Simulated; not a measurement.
# C₆H₁₆AlN: one molecule under many settings

Aim: run C₆H₁₆AlN under a spread of inputs, and see what each costs and gives.

Method: the settings change from run to run; program: unnamed code, Gaussian basis.

## Step 1: The geometry

The geometry comes from an earlier relaxation with PBE0-D4 in a triple-zeta def2 set; it is a stationary point, not always the lowest conformer.

SMILES `C[CH](C)[Al]([NH2])[CH](C)C`, 24 atoms, charge 0, spin multiplicity 1.

Atoms are counted from 1 here; the program's logs count them from 0.

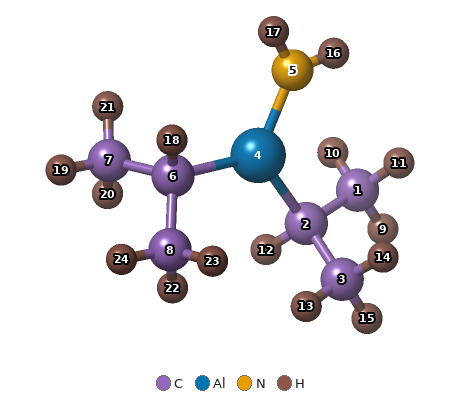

The geometry (carbon purple, aluminium blue, nitrogen amber, hydrogen brown); atoms are numbered from 1 in the order of the file.

## Step 2: BHLYP/aug-pcseg-2

Contents of in.yaml:

```yaml
crystal:
  periodic: [false, false, false]
  atoms:
    - {symbol: C, position_ang: [2.084217, 1.266211, -1.516537]}
    - {symbol: C, position_ang: [1.471574, 0.322655, -0.484256]}
    - {symbol: C, position_ang: [2.208057, 0.437061, 0.853764]}
    - {symbol: Al, position_ang: [-0.472577, 0.584245, -0.257866]}
    - {symbol: N, position_ang: [-1.192948, 2.066871, -0.917422]}
    - {symbol: C, position_ang: [-1.666871, -0.722425, 0.616678]}
    - {symbol: C, position_ang: [-2.203336, -1.713852, -0.420482]}
    - {symbol: C, position_ang: [-1.009065, -1.469958, 1.774696]}
    - {symbol: H, position_ang: [3.160408, 1.087540, -1.636747]}
    - {symbol: H, position_ang: [1.623825, 1.161140, -2.503025]}
    - {symbol: H, position_ang: [1.971361, 2.313538, -1.216072]}
    - {symbol: H, position_ang: [1.607118, -0.707980, -0.843954]}
    - {symbol: H, position_ang: [1.834511, -0.270634, 1.599205]}
    - {symbol: H, position_ang: [2.112042, 1.441343, 1.280974]}
    - {symbol: H, position_ang: [3.282580, 0.247661, 0.735552]}
    - {symbol: H, position_ang: [-0.691824, 2.771047, -1.434707]}
    - {symbol: H, position_ang: [-2.162941, 2.325938, -0.837683]}
    - {symbol: H, position_ang: [-2.523494, -0.160880, 1.014193]}
    - {symbol: H, position_ang: [-2.890858, -2.437508, 0.036146]}
    - {symbol: H, position_ang: [-1.395392, -2.296899, -0.877281]}
    - {symbol: H, position_ang: [-2.745279, -1.218217, -1.231577]}
    - {symbol: H, position_ang: [-0.125551, -2.026166, 1.443381]}
    - {symbol: H, position_ang: [-0.685965, -0.798903, 2.575984]}
    - {symbol: H, position_ang: [-1.694589, -2.202228, 2.220337]}
basis:
  gaussian: {orbitals: aug-pcseg-2}
hamiltonian: {xc: {name: BHLYP}}
output: {forces: true}
```

The run is started by

```
dft run in.yaml --threads 4 --pin off --events-out ev --progress --plain --max-ram 66560MiB --backend cuda --devices 0, --max-vram 37GiB
```

Standard output:

```text
Functional definition: BHLYP
  name "BHLYP"
  cite "Becke, J. Chem. Phys. 98, 1372 (1993) doi:10.1063/1.464304"
  cite "Becke, Phys. Rev. A 38, 3098 (1988) doi:10.1103/PhysRevA.38.3098"
  cite "Lee, Yang & Parr, Phys. Rev. B 37, 785 (1988) doi:10.1103/PhysRevB.37.785"
  parameter a = 0.5
  exchange = (1 - a)*b88_x + a*exact_x
  correlation = lyp_c
2980 factors; their error is unknown
mean field evaluation 1: about -14548.0107 eV, gradient 9.9e1 eV
mean field evaluation 2: about -14546.5829 eV, gradient 9.8e1 eV
mean field evaluation 4: about -14569.6394 eV, gradient 4.5e0 eV
mean field evaluation 8: about -14569.6865 eV, gradient 5.1e-2 eV
mean field evaluation 16: about -14569.7656 eV, gradient 1.9e-4 eV
mean field -14569.76559203 eV, -535.4290097652 hartree, gradient 1.7e-5 eV, S^2 0.000000; 0 other end points of the search recorded, 0 dependent functions left out
the calculation of the forces begins
reference -14569.76589496 eV, -535.4290208977 hartree; 36, 36 occupied and 704, 704 virtual orbitals, 2980 factors
Total energy: -14569.76589496 eV, -535.4290208977 hartree
Atom 0 at     2.084217     1.266211    -1.516537 Å, force     0.162007     0.181280    -0.191276 eV/Å
Atom 1 at     1.471574     0.322655    -0.484256 Å, force    -0.054308    -0.228140    -0.062189 eV/Å
Atom 2 at     2.208057     0.437061     0.853764 Å, force     0.199363     0.014544     0.246609 eV/Å
Atom 3 at    -0.472577     0.584245    -0.257866 Å, force    -0.051722     0.109327    -0.053648 eV/Å
Atom 4 at    -1.192948     2.066871    -0.917422 Å, force    -0.108872     0.209215    -0.095560 eV/Å
Atom 5 at    -1.666871    -0.722425     0.616678 Å, force    -0.135377     0.186399     0.047570 eV/Å
Atom 6 at    -2.203336    -1.713852    -0.420482 Å, force    -0.136780    -0.232265    -0.172207 eV/Å
Atom 7 at    -1.009065    -1.469958     1.774696 Å, force     0.091121    -0.187436     0.235204 eV/Å
Atom 8 at     3.160408     1.087540    -1.636747 Å, force    -0.320028     0.053141     0.025779 eV/Å
Atom 9 at     1.623825     1.161140    -2.503025 Å, force     0.139870     0.028756     0.285760 eV/Å
Atom 10 at     1.971361     2.313538    -1.216072 Å, force     0.034260    -0.302782    -0.092677 eV/Å
Atom 11 at     1.607118    -0.707980    -0.843954 Å, force    -0.013162     0.297338     0.098608 eV/Å
Atom 12 at     1.834511    -0.270634     1.599205 Å, force     0.119444     0.210011    -0.222896 eV/Å
Atom 13 at     2.112042     1.441343     1.280974 Å, force     0.032357    -0.286821    -0.119868 eV/Å
Atom 14 at     3.282580     0.247661     0.735552 Å, force    -0.319084     0.054888     0.045420 eV/Å
Atom 15 at    -0.691824     2.771047    -1.434707 Å, force    -0.226098    -0.265069     0.206269 eV/Å
Atom 16 at    -2.162941     2.325938    -0.837683 Å, force     0.389022    -0.078941    -0.047638 eV/Å
Atom 17 at    -2.523494    -0.160880     1.014193 Å, force     0.236259    -0.180963    -0.106796 eV/Å
Atom 18 at    -2.890858    -2.437508     0.036146 Å, force     0.199544     0.215894    -0.147233 eV/Å
Atom 19 at    -1.395392    -2.296899    -0.877281 Å, force    -0.237284     0.165188     0.130208 eV/Å
Atom 20 at    -2.745279    -1.218217    -1.231577 Å, force     0.152535    -0.147792     0.239519 eV/Å
Atom 21 at    -0.125551    -2.026166     1.443381 Å, force    -0.261190     0.161087     0.103894 eV/Å
Atom 22 at    -0.685965    -0.798903     2.575984 Å, force    -0.098786    -0.197589    -0.229672 eV/Å
Atom 23 at    -1.694589    -2.202228     2.220337 Å, force     0.206909     0.220728    -0.123179 eV/Å
Dipole moment:    -0.080102     0.084159    -0.038845 e Å
```

It took 8.5 s on 1 × H100 (card shared with other runs) with 4 threads of AMD EPYC 7R13, shared host; peak host memory 1.4 GiB.

Largest force 0.405 eV/Å, dipole 0.59 D.

## Step 3: RPBE/STO-3G

Set apart from the defaults: charge +1, multiplicity 2, atoms shaken by 0.03 Å, a grid of angular degree 23, a point charge of 1.00 e beside it.

Contents of in.yaml:

```yaml
crystal:
  periodic: [false, false, false]
  atoms:
    - {symbol: C, position_ang: [2.074902, 1.220363, -1.555912]}
    - {symbol: C, position_ang: [1.456309, 0.344795, -0.445251]}
    - {symbol: C, position_ang: [2.229009, 0.476662, 0.820856]}
    - {symbol: Al, position_ang: [-0.474344, 0.604051, -0.290518]}
    - {symbol: N, position_ang: [-1.177926, 2.108932, -0.906625]}
    - {symbol: C, position_ang: [-1.657420, -0.730127, 0.609338]}
    - {symbol: C, position_ang: [-2.191316, -1.711240, -0.438962]}
    - {symbol: C, position_ang: [-1.060794, -1.448336, 1.789358]}
    - {symbol: H, position_ang: [3.176236, 1.169926, -1.627846]}
    - {symbol: H, position_ang: [1.566316, 1.134145, -2.533592]}
    - {symbol: H, position_ang: [1.961730, 2.283671, -1.288326]}
    - {symbol: H, position_ang: [1.601307, -0.709427, -0.798225]}
    - {symbol: H, position_ang: [1.840964, -0.221015, 1.661086]}
    - {symbol: H, position_ang: [2.140841, 1.504390, 1.303744]}
    - {symbol: H, position_ang: [3.314874, 0.199161, 0.659893]}
    - {symbol: H, position_ang: [-0.709712, 2.782814, -1.467745]}
    - {symbol: H, position_ang: [-2.194174, 2.349557, -0.825435]}
    - {symbol: H, position_ang: [-2.561220, -0.158889, 0.994729]}
    - {symbol: H, position_ang: [-2.908925, -2.420912, 0.009752]}
    - {symbol: H, position_ang: [-1.366517, -2.287559, -0.893726]}
    - {symbol: H, position_ang: [-2.769236, -1.248771, -1.229199]}
    - {symbol: H, position_ang: [-0.167557, -2.046824, 1.460477]}
    - {symbol: H, position_ang: [-0.719463, -0.793826, 2.554247]}
    - {symbol: H, position_ang: [-1.686915, -2.150837, 2.199291]}
basis:
  gaussian: {orbitals: STO-3G, final_grid: {core_spheres: 8, valence_spheres: 7, degree: 23}, point_charges: [{charge: 1.00, position_ang: [7.575, 0.619, -0.996]}]}
total_charge: 1
magnetization: {spin_polarized: true, initial_magnetization: 1}
hamiltonian: {xc: {name: RPBE}}
output: {forces: true}
```

The run is started by

```
dft run in.yaml --threads 4 --pin off --events-out ev --progress --plain --max-ram 66560MiB --backend cpu
```

Standard output:

```text
Functional definition: RPBE
  name "RPBE"
  cite "Hammer, Hansen & Nørskov, Phys. Rev. B 59, 7413 (1999) doi:10.1103/PhysRevB.59.7413"
  cite "Perdew, Burke & Ernzerhof, Phys. Rev. Lett. 77, 3865 (1996) doi:10.1103/PhysRevLett.77.3865"
  parameter kappa = 0.804
  parameter beta = 0.06672455060314922
  exchange = rpbe_x(kappa = kappa, mu = beta*pi^2/3)
  correlation = pbe_c(beta = beta)
818 factors; integrals over basis functions are off by at most 7.2e-5 eV
mean field evaluation 1: about -14383.3230 eV, gradient 2.6e1 eV
mean field evaluation 2: about -14354.3580 eV, gradient 6.8e1 eV
mean field evaluation 4: about -14385.0248 eV, gradient 2.0e1 eV
mean field evaluation 8: about -14387.1009 eV, gradient 1.1e1 eV
mean field evaluation 16: about -14388.3715 eV, gradient 4.5e-4 eV
mean field -14388.37150840 eV, -528.7629001454 hartree, gradient 2.7e-5 eV, S^2 0.752889; 2 other end points of the search recorded, 0 dependent functions left out
the calculation of the forces begins
reference -14388.37153518 eV, -528.7629011295 hartree; 36, 35 occupied and 24, 25 virtual orbitals, 818 factors
Total energy: -14388.37153518 eV, -528.7629011295 hartree
Atom 0 at     2.074902     1.220363    -1.555912 Å, force    -0.562275     2.048658    -0.102299 eV/Å
Atom 1 at     1.456309     0.344795    -0.445251 Å, force    -0.190413    -1.316403    -1.847765 eV/Å
Atom 2 at     2.229009     0.476662     0.820856 Å, force     0.643807    -0.106737     4.230724 eV/Å
Atom 3 at    -0.474344     0.604051    -0.290518 Å, force     0.240477    -0.921887     0.791579 eV/Å
Atom 4 at    -1.177926     2.108932    -0.906625 Å, force    -1.692797    -1.789193     1.596880 eV/Å
Atom 5 at    -1.657420    -0.730127     0.609338 Å, force    -1.932751     1.034119    -0.411962 eV/Å
Atom 6 at    -2.191316    -1.711240    -0.438962 Å, force     0.239564    -0.778093    -0.394181 eV/Å
Atom 7 at    -1.060794    -1.448336     1.789358 Å, force     4.227383     0.463366    -2.107351 eV/Å
Atom 8 at     3.176236     1.169926    -1.627846 Å, force     0.149911    -0.966273    -0.322043 eV/Å
Atom 9 at     1.566316     1.134145    -2.533592 Å, force     0.367174    -0.491118    -0.288362 eV/Å
Atom 10 at     1.961730     2.283671    -1.288326 Å, force    -0.315321     0.520282     0.175692 eV/Å
Atom 11 at     1.601307    -0.709427    -0.798225 Å, force    -0.473812    -0.071126     0.163539 eV/Å
Atom 12 at     1.840964    -0.221015     1.661086 Å, force     0.573657     0.638080    -1.305399 eV/Å
Atom 13 at     2.140841     1.504390     1.303744 Å, force     0.510889    -0.658330    -0.736649 eV/Å
Atom 14 at     3.314874     0.199161     0.659893 Å, force    -0.657881     0.427008     0.207772 eV/Å
Atom 15 at    -0.709712     2.782814    -1.467745 Å, force     1.397219     2.225998    -2.183115 eV/Å
Atom 16 at    -2.194174     2.349557    -0.825435 Å, force    -0.298295     0.415579     0.201894 eV/Å
Atom 17 at    -2.561220    -0.158889     0.994729 Å, force     0.609921     0.366526    -0.345187 eV/Å
Atom 18 at    -2.908925    -2.420912     0.009752 Å, force     0.039292    -0.391272     0.438382 eV/Å
Atom 19 at    -1.366517    -2.287559    -0.893726 Å, force     0.006736    -0.350376    -0.106579 eV/Å
Atom 20 at    -2.769236    -1.248771    -1.229199 Å, force    -0.341098     0.777429    -0.888130 eV/Å
Atom 21 at    -0.167557    -2.046824     1.460477 Å, force    -0.273170     0.205506     0.180486 eV/Å
Atom 22 at    -0.719463    -0.793826     2.554247 Å, force     0.427417     1.254599     1.500222 eV/Å
Atom 23 at    -1.686915    -2.150837     2.199291 Å, force    -2.903685    -2.532327     1.567117 eV/Å
Dipole moment:    -0.771682     0.583220    -0.272069 e Å
```

Run time: 2.2 s. Hardware: 4 threads of AMD EPYC 7R13, shared host.

Largest force 4.746 eV/Å, ⟨S²⟩ 0.753.

## Step 4: r2SCANh/def2-mTZVP

This run has atoms shaken by 0.15 Å, a point charge of 0.50 e beside it, D3(BJ) with three-body dispersion.

Contents of in.yaml:

```yaml
crystal:
  periodic: [false, false, false]
  atoms:
    - {symbol: C, position_ang: [2.067172, 1.308765, -1.315351]}
    - {symbol: C, position_ang: [1.318724, 0.243550, -0.410225]}
    - {symbol: C, position_ang: [2.245193, 0.571538, 0.749955]}
    - {symbol: Al, position_ang: [-0.597770, 0.212409, -0.129074]}
    - {symbol: N, position_ang: [-0.845498, 2.055955, -0.831734]}
    - {symbol: C, position_ang: [-1.728546, -0.908205, 0.794069]}
    - {symbol: C, position_ang: [-2.386680, -1.762754, -0.408520]}
    - {symbol: C, position_ang: [-1.193134, -1.524899, 1.767273]}
    - {symbol: H, position_ang: [3.021806, 1.108934, -1.688269]}
    - {symbol: H, position_ang: [1.616274, 0.962022, -2.636205]}
    - {symbol: H, position_ang: [1.984527, 2.110137, -1.165193]}
    - {symbol: H, position_ang: [1.798980, -0.709082, -0.760454]}
    - {symbol: H, position_ang: [1.984563, -0.386046, 1.415681]}
    - {symbol: H, position_ang: [2.416927, 1.803729, 1.066637]}
    - {symbol: H, position_ang: [3.433550, 0.439302, 0.885054]}
    - {symbol: H, position_ang: [-0.776561, 2.545269, -1.009649]}
    - {symbol: H, position_ang: [-2.144836, 2.380345, -0.807229]}
    - {symbol: H, position_ang: [-2.819893, -0.050013, 0.915637]}
    - {symbol: H, position_ang: [-2.746666, -2.406194, -0.011197]}
    - {symbol: H, position_ang: [-1.086728, -2.008985, -0.928659]}
    - {symbol: H, position_ang: [-2.955080, -1.292077, -1.346974]}
    - {symbol: H, position_ang: [0.129173, -1.993294, 1.646293]}
    - {symbol: H, position_ang: [-0.886811, -0.593489, 2.567982]}
    - {symbol: H, position_ang: [-1.879773, -2.345011, 2.237249]}
basis:
  gaussian: {orbitals: def2-mTZVP, point_charges: [{charge: 0.50, position_ang: [6.437, -0.423, 0.417]}]}
hamiltonian: {xc: {name: r2SCANh}, dispersion: d3bjatm}
output: {forces: true}
```

Launched as before.

Standard output:

```text
Functional definition: r2SCANh
  name "r2SCANh"
  cite "Bursch, Neugebauer, Ehlert & Grimme, J. Chem. Phys. 156, 134105 (2022) doi:10.1063/5.0086040"
  cite "Furness, Kaplan, Ning, Perdew & Sun, J. Phys. Chem. Lett. 11, 8208 (2020) doi:10.1021/acs.jpclett.0c02405"
  cite "Furness, Kaplan, Ning, Perdew & Sun, J. Phys. Chem. Lett. 11, 9248 (2020) doi:10.1021/acs.jpclett.0c03077"
  parent r2scan
  parameter a = 0.1
  parameter k0 = 0.174
  parameter k1 = 0.065
  parameter a1 = 4.9479
  exchange = (1 - a)*r2scan_x(k0 = k0, k1 = k1, a1 = a1) + a*exact_x
  correlation = r2scan_c
1982 factors; integrals over basis functions are off by at most 1.1e-3 eV
mean field evaluation 1: about -14486.0436 eV, gradient 1.4e2 eV
mean field evaluation 2: about -14382.6403 eV, gradient 2.1e2 eV
mean field evaluation 4: about -14528.6627 eV, gradient 3.7e1 eV
mean field evaluation 8: about -14531.9316 eV, gradient 8.5e-1 eV
mean field evaluation 16: about -14532.0807 eV, gradient 9.8e-4 eV
mean field -14532.08074986 eV, -534.0441173594 hartree, gradient 2.0e-5 eV, S^2 0.000000; 0 other end points of the search recorded, 0 dependent functions left out
the calculation of the forces begins
reference -14532.08076643 eV, -534.0441179681 hartree; 36, 36 occupied and 167, 167 virtual orbitals, 1982 factors
Total energy: -14532.27831271 eV, -534.0513776599 hartree
Atom 0 at     2.067172     1.308765    -1.315351 Å, force    -2.225778   -22.401626    -9.745978 eV/Å
Atom 1 at     1.318724     0.243550    -0.410225 Å, force     5.696927     1.033625    -1.532624 eV/Å
Atom 2 at     2.245193     0.571538     0.749955 Å, force     1.932393    -0.595394     4.644773 eV/Å
Atom 3 at    -0.597770     0.212409    -0.129074 Å, force     1.442924     5.826554    -2.376257 eV/Å
Atom 4 at    -0.845498     2.055955    -0.831734 Å, force   -27.179796  -134.497860    50.122670 eV/Å
Atom 5 at    -1.728546    -0.908205     0.794069 Å, force    -9.420664     7.714926   -10.626841 eV/Å
Atom 6 at    -2.386680    -1.762754    -0.408520 Å, force    12.544505    15.127500   -10.376692 eV/Å
Atom 7 at    -1.193134    -1.524899     1.767273 Å, force     6.554315    -4.261224    11.336760 eV/Å
Atom 8 at     3.021806     1.108934    -1.688269 Å, force     2.022276    -0.950257     0.820053 eV/Å
Atom 9 at     1.616274     0.962022    -2.636205 Å, force     0.585388     1.875346     3.213180 eV/Å
Atom 10 at     1.984527     2.110137    -1.165193 Å, force    -3.022671    20.650234     3.934533 eV/Å
Atom 11 at     1.798980    -0.709082    -0.760454 Å, force    -0.878023     0.216967     0.059334 eV/Å
Atom 12 at     1.984563    -0.386046     1.415681 Å, force     0.309169     2.872376     0.875059 eV/Å
Atom 13 at     2.416927     1.803729     1.066637 Å, force    -2.024523    -3.448066     0.053406 eV/Å
Atom 14 at     3.433550     0.439302     0.885054 Å, force    -1.806090    -0.488994    -2.112045 eV/Å
Atom 15 at    -0.776561     2.545269    -1.009649 Å, force    22.130527   133.106780   -49.095071 eV/Å
Atom 16 at    -2.144836     2.380345    -0.807229 Å, force     4.254725    -1.875453     0.304878 eV/Å
Atom 17 at    -2.819893    -0.050013     0.915637 Å, force     2.905543    -2.138866     0.941078 eV/Å
Atom 18 at    -2.746666    -2.406194    -0.011197 Å, force    -7.984964   -15.095457     7.691795 eV/Å
Atom 19 at    -1.086728    -2.008985    -0.928659 Å, force    -3.927377    -0.825526     0.643578 eV/Å
Atom 20 at    -2.955080    -1.292077    -1.346974 Å, force     1.175831    -0.715936     2.644665 eV/Å
Atom 21 at     0.129173    -1.993294     1.646293 Å, force    -3.855423     0.870588    -0.104058 eV/Å
Atom 22 at    -0.886811    -0.593489     2.567982 Å, force    -0.950038    -3.033545    -1.197959 eV/Å
Atom 23 at    -1.879773    -2.345011     2.237249 Å, force     1.768928     1.019437    -0.115413 eV/Å
Dipole moment:    -0.681279    -0.324767     0.121324 e Å
```

Wall time 7 s (4 threads of AMD EPYC 7R13, shared host).

Largest force 146.085 eV/Å, dipole 3.67 D.

## Step 5: HSE06/def2-SVPD

Options: D3(BJ) with three-body dispersion, relativity set to scalar.

Contents of in.yaml:

```yaml
crystal:
  periodic: [false, false, false]
  atoms:
    - {symbol: C, position_ang: [2.084217, 1.266211, -1.516537]}
    - {symbol: C, position_ang: [1.471574, 0.322655, -0.484256]}
    - {symbol: C, position_ang: [2.208057, 0.437061, 0.853764]}
    - {symbol: Al, position_ang: [-0.472577, 0.584245, -0.257866]}
    - {symbol: N, position_ang: [-1.192948, 2.066871, -0.917422]}
    - {symbol: C, position_ang: [-1.666871, -0.722425, 0.616678]}
    - {symbol: C, position_ang: [-2.203336, -1.713852, -0.420482]}
    - {symbol: C, position_ang: [-1.009065, -1.469958, 1.774696]}
    - {symbol: H, position_ang: [3.160408, 1.087540, -1.636747]}
    - {symbol: H, position_ang: [1.623825, 1.161140, -2.503025]}
    - {symbol: H, position_ang: [1.971361, 2.313538, -1.216072]}
    - {symbol: H, position_ang: [1.607118, -0.707980, -0.843954]}
    - {symbol: H, position_ang: [1.834511, -0.270634, 1.599205]}
    - {symbol: H, position_ang: [2.112042, 1.441343, 1.280974]}
    - {symbol: H, position_ang: [3.282580, 0.247661, 0.735552]}
    - {symbol: H, position_ang: [-0.691824, 2.771047, -1.434707]}
    - {symbol: H, position_ang: [-2.162941, 2.325938, -0.837683]}
    - {symbol: H, position_ang: [-2.523494, -0.160880, 1.014193]}
    - {symbol: H, position_ang: [-2.890858, -2.437508, 0.036146]}
    - {symbol: H, position_ang: [-1.395392, -2.296899, -0.877281]}
    - {symbol: H, position_ang: [-2.745279, -1.218217, -1.231577]}
    - {symbol: H, position_ang: [-0.125551, -2.026166, 1.443381]}
    - {symbol: H, position_ang: [-0.685965, -0.798903, 2.575984]}
    - {symbol: H, position_ang: [-1.694589, -2.202228, 2.220337]}
basis:
  gaussian: {orbitals: def2-SVPD}
hamiltonian: {xc: {name: HSE06}, dispersion: d3bjatm, pseudopotentials: {relativity: scalar}}
```

The run is started by

```
dft run in.yaml --threads 4 --pin off --events-out ev --progress --plain --max-ram 66560MiB --backend cuda --devices 0, --max-vram 37GiB
```

Standard output:

```text
Functional definition: HSE06
  name "HSE06"
  cite "Heyd, Scuseria & Ernzerhof, J. Chem. Phys. 118, 8207 (2003) doi:10.1063/1.1564060"
  cite "Krukau, Vydrov, Izmaylov & Scuseria, J. Chem. Phys. 125, 224106 (2006) doi:10.1063/1.2404663"
  cite "Heyd & Scuseria, J. Chem. Phys. 120, 7274 (2004) doi:10.1063/1.1668634"
  cite "Ernzerhof & Perdew, J. Chem. Phys. 109, 3313 (1998) doi:10.1063/1.476928"
  cite "Perdew, Burke & Ernzerhof, Phys. Rev. Lett. 77, 3865 (1996) doi:10.1103/PhysRevLett.77.3865"
  parent pbe
  parameter a = 0.25
  parameter omega = 0.11/bohr
  # The whole range is PBE's own exchange, as in plane waves. The composition of these papers is wPBEh.
  exchange = pbe_x - a*pbe_x_sr(omega) + a*exact_x_sr(omega)
  correlation = pbe_c
2458 factors; their error is unknown
313 factors; integrals over basis functions are off by at most 2.1e-7 eV
mean field evaluation 1: about -14542.6713 eV, gradient 9.6e1 eV
mean field evaluation 2: about -14517.4890 eV, gradient 1.3e2 eV
mean field evaluation 4: about -14564.2998 eV, gradient 8.9e0 eV
mean field evaluation 8: about -14564.4738 eV, gradient 3.8e-1 eV
mean field evaluation 16: about -14564.4742 eV, gradient 5.1e-5 eV
mean field -14564.47415063 eV, -535.2345528803 hartree, gradient 5.1e-5 eV, S^2 0.000000; 0 other end points of the search recorded, 0 dependent functions left out
reference -14564.47421971 eV, -535.2345554192 hartree; 36, 36 occupied and 256, 256 virtual orbitals, 2458 factors
Total energy: -14564.87389327 eV, -535.2492431515 hartree
Relativity: scalar
```

Run time: 2.9 s. Hardware: 1 × H100 (card shared with other runs) with 4 threads of AMD EPYC 7R13, shared host.

(Part 1 of 2 ends here.)
